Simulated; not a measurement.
## Single-point calculation of C10H18Ge

System: C10H18Ge (Ge(vinyl)3(tBu)).
Method: RHF/STO-3G.

The geometry comes from this level: PBE-D4/def2-SVP.

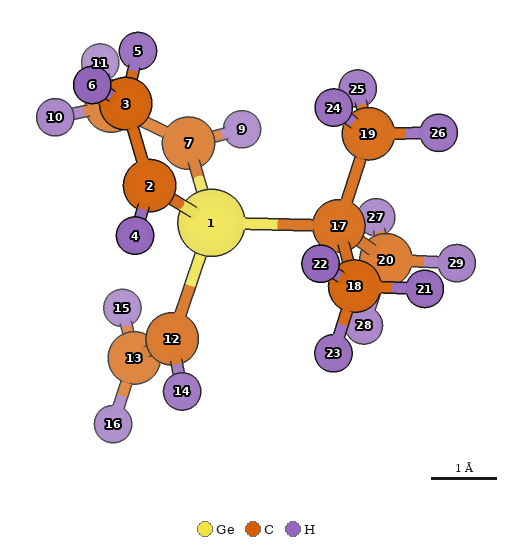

**Figure 1.** The structure as given in the input (ball-and-stick view, seen at a tilt; atoms are numbered from 1 in the order of the input). Sticks mark near contacts. Bond lengths as drawn: C–C 1.35 to 1.54 Å, C–Ge 1.96 to 2.01 Å and C–H 1.10 to 1.11 Å.

## The input
```yaml
crystal:
  periodic: [false, false, false]
  atoms:
    - {symbol: Ge, position_ang: [0.098584, 0.509826, 0.180711]}
    - {symbol: C, position_ang: [0.120059, 0.560242, 2.140279]}
    - {symbol: C, position_ang: [1.144704, 0.126503, 2.899680]}
    - {symbol: H, position_ang: [-0.782197, 0.952790, 2.646247]}
    - {symbol: H, position_ang: [2.074298, -0.268567, 2.453184]}
    - {symbol: H, position_ang: [1.107209, 0.150010, 4.003813]}
    - {symbol: C, position_ang: [1.928790, 0.532320, -0.520336]}
    - {symbol: C, position_ang: [2.931038, 1.256251, 0.014645]}
    - {symbol: H, position_ang: [2.141122, -0.068808, -1.424182]}
    - {symbol: H, position_ang: [2.785329, 1.878871, 0.914911]}
    - {symbol: H, position_ang: [3.946698, 1.263795, -0.420624]}
    - {symbol: C, position_ang: [-0.871892, 2.077257, -0.485362]}
    - {symbol: C, position_ang: [-0.323011, 3.012952, -1.282265]}
    - {symbol: H, position_ang: [-1.932008, 2.190123, -0.189138]}
    - {symbol: H, position_ang: [0.731725, 2.953171, -1.601965]}
    - {symbol: H, position_ang: [-0.896817, 3.884560, -1.647025]}
    - {symbol: C, position_ang: [-0.837654, -1.162048, -0.428625]}
    - {symbol: C, position_ang: [-2.250566, -1.180006, 0.174700]}
    - {symbol: C, position_ang: [-0.033366, -2.372243, 0.067128]}
    - {symbol: C, position_ang: [-0.913408, -1.150973, -1.962022]}
    - {symbol: H, position_ang: [-2.795218, -2.099589, -0.138281]}
    - {symbol: H, position_ang: [-2.226446, -1.173195, 1.284224]}
    - {symbol: H, position_ang: [-2.857312, -0.312238, -0.158372]}
    - {symbol: H, position_ang: [0.055168, -2.381516, 1.173210]}
    - {symbol: H, position_ang: [0.994818, -2.387694, -0.351067]}
    - {symbol: H, position_ang: [-0.528984, -3.321698, -0.237750]}
    - {symbol: H, position_ang: [0.093286, -1.146216, -2.429949]}
    - {symbol: H, position_ang: [-1.462496, -0.265097, -2.343012]}
    - {symbol: H, position_ang: [-1.441431, -2.058762, -2.332777]}
basis:
  gaussian: {orbitals: STO-3G}
hamiltonian: {xc: hf}
scf: {omitted_lower_state_checks: [starts]}
output: {orbitals: {seedname: orbitals}}
```

Hardware: 4 threads of AMD EPYC, 15 GiB of memory available, shared host.

Launched with:
```bash
dft run in.yaml --threads 4 --pin off --events-out ev --progress --plain --max-ram 6963MiB
```

## What the program printed
```
Functional definition: HF
  name "HF"
  cite "Fock, Z. Phys. 61, 126 (1930) doi:10.1007/BF01340294"
  parent pbe
  exchange = exact_x
  correlation = 0
these checks for a lower state are left out or cut short: starts
1143 factors; integrals over basis functions are off by at most 4.6e-5 eV
mean field evaluation 1: about -66290.4056 eV, gradient 2.1e1 eV
mean field evaluation 2: about -66290.8631 eV, gradient 2.1e1 eV
mean field evaluation 4: about -66292.7784 eV, gradient 1.3e0 eV
mean field evaluation 8: about -66292.7831 eV, gradient 1.9e-5 eV
mean field -66292.78307494 eV, -2436.2148431419 hartree, gradient 3.2e-5 eV, S^2 0.000000; 0 other end points of the search recorded, 0 dependent functions left out
reference -66292.78307494 eV, -2436.2148431419 hartree; 55, 55 occupied and 31, 31 virtual orbitals, 1143 factors
Total energy: -66292.78307494 eV, -2436.2148431419 hartree
Checks for a lower state left out: starts
```

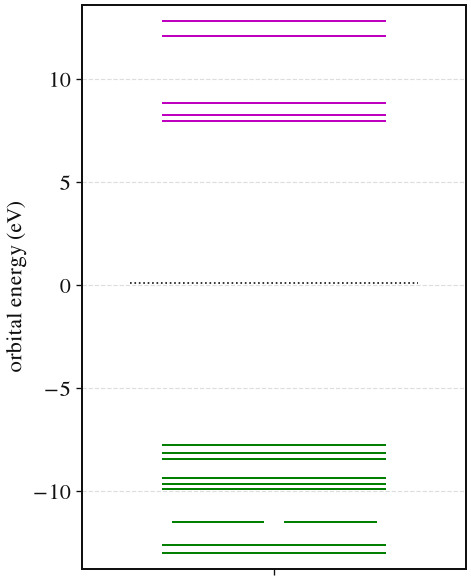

**Figure 2.** Orbital energies near the frontier; the dotted line parts filled from empty levels, and levels within 0.02 eV of each other stand side by side. Highest filled −7.76 eV, lowest empty 7.95 eV, 15.71 eV apart.

## Results in brief

```tsv
quantity	value
outcome	converged
total energy	−66292.7831 eV
SCF solution under orbital rotations	stable
HOMO	−7.76 eV
LUMO	7.95 eV
peak memory	0.77 GiB
```

Cost: the run behind this (29 atoms in its input) took 0.45 s of wall time on 4 threads of AMD EPYC 9R45. The machine was shared, and the program was a development build.
